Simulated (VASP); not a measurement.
# Structure of SrZrO₃

SrZrO₃ in the cubic space group Pm3̄m; a = 4.133 Å. This is the relaxed structure, by PBEsol in VASP.

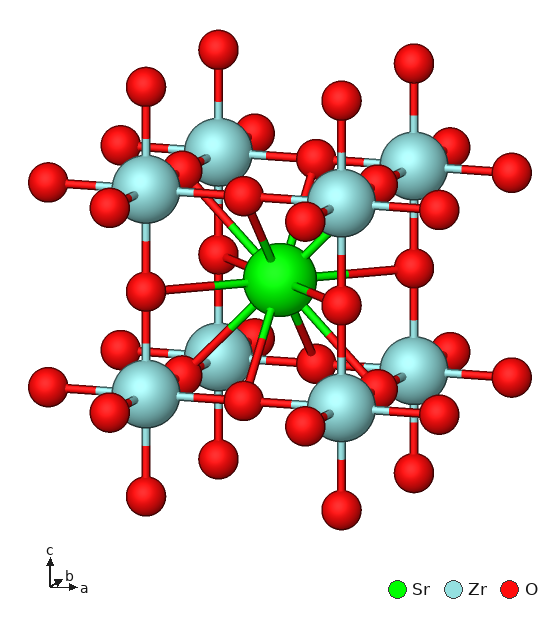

Atoms beyond the cell are drawn where they complete the neighbours of those inside.

Each Sr has twelve O neighbours, 2.92 Å away, at the corners of a regular cuboctahedron. Around each Zr lie six O, at the corners of a regular octahedron, 2.07 Å away. The SrO₁₂ cuboctahedra share faces and corners with one another. The ZrO₆ octahedra share corners with one another. Each O is bound to four Sr and two Zr. The bonds link all atoms into one three-dimensional net.

With 1 formula unit in a cell of 70.6 Å³ the density is 5.33 g/cm³.

The run (VASP, cell relaxation, PBEsol, SrZrO3, 5 atoms, k-mesh 6×6×6, cutoff 560 eV) took 39 s on 8 MPI ranks of AMD EPYC 7R43 (Zen 3), shared host.
